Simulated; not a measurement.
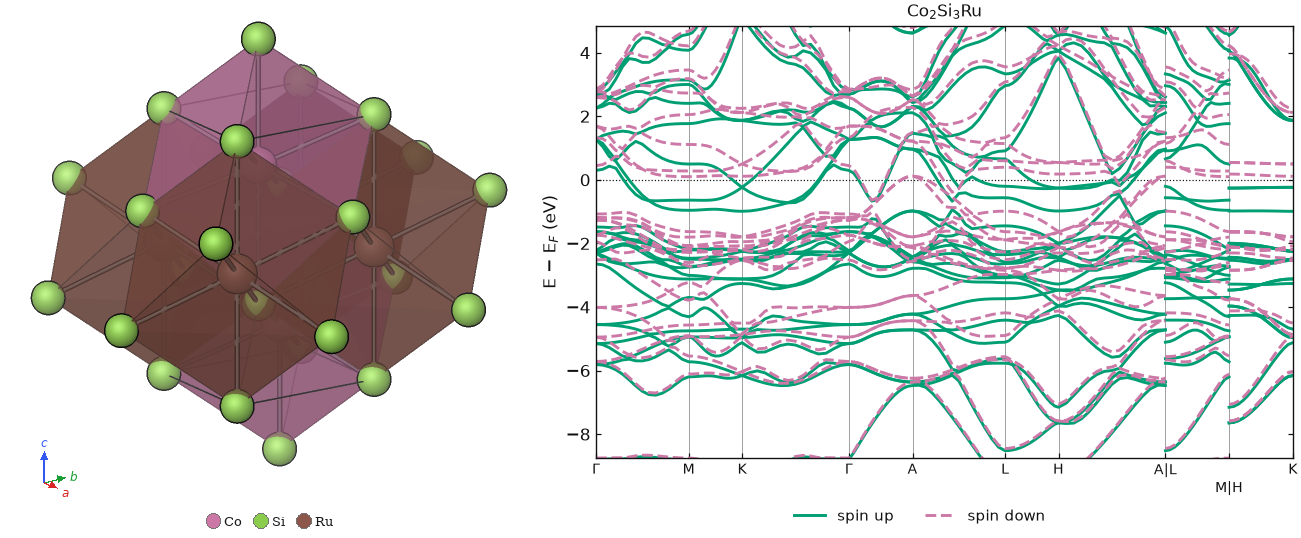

Band structure, beside the structure. Energies are counted from the Fermi level.

Input of the run:

```
crystal:
  lattice:
    - [3.9968691186, 0.0, 0.0]
    - [-1.9984345593, 3.4613901923, 0.0]
    - [0.0, 0.0, 5.0288800429]
  atoms:
    - { symbol: Co, position: [0.6666666667, 0.3333333333, 0.8350553722], spin: 0.87 }
    - { symbol: Co, position: [0.3333333333, 0.6666666667, 0.1649446278], spin: 0.87 }
    - { symbol: Si, position: [0.0, 0.0, 0.0] }
    - { symbol: Si, position: [0.3333333333, 0.6666666667, 0.6885038587] }
    - { symbol: Si, position: [0.6666666667, 0.3333333333, 0.3114961413] }
    - { symbol: Ru, position: [0.0, 0.0, 0.5], spin: 0.29 }
basis:
  ecutwfc: 420
kpoints:
  mp_grid: { grid: [12, 12, 8] }
  band_path:
    path:
      - [[0.0, 0.0, 0.0], [0.5, 0.0, 0.0], [0.33333333, 0.33333333, 0.0], [0.0, 0.0, 0.0], [0.0, 0.0, 0.5], [0.5, 0.0, 0.5], [0.33333333, 0.33333333, 0.5], [0.0, 0.0, 0.5]]
      - [[0.5, 0.0, 0.5], [0.5, 0.0, 0.0]]
      - [[0.33333333, 0.33333333, 0.5], [0.33333333, 0.33333333, 0.0]]
    npoints: 14
hamiltonian:
  xc: pbe
scf:
  occupations: { method: gaussian, width: 0.1 }
  n_extra_bands: 15
output:
  forces: true
  stress: true
  eigenvalues: true
  populations: true
  dos: { projected: true, de: 0.02, nscf_kmesh: { grid: [15, 15, 10] } }
  bader: true
  write_density: true
  write_potential: true
  elf: true
  volumetric_format: npy
magnetization:
  spin_polarized: true
checkpoint:
  read: start.run
  write: ck
  compress: false
  write_wavefunctions: false
  write_every: 100000
```

Command:
```bash
dft run input.yaml --threads 1 --pin off --max-ram 2560MiB --backend cpu --events-out ev --progress --plain --runs-dir out
```

### Metal, semiconductor or insulator?

A metal: 3 spin-up and 3 spin-down bands cross the Fermi level along this path.

### Which levels at A lie nearest to the Fermi level?

At A the nearest levels lie 0.98 eV below and 0.12 eV above the Fermi level.

The structure is an invented one, so it need not be a known or stable phase.

The calculation behind this (6 atoms in its input, 3 SCF iterations) took 3.2 min of wall time on one thread of Arm Neoverse V2, with a peak memory of 0.84 GiB. The host was shared, and the program was a development build.
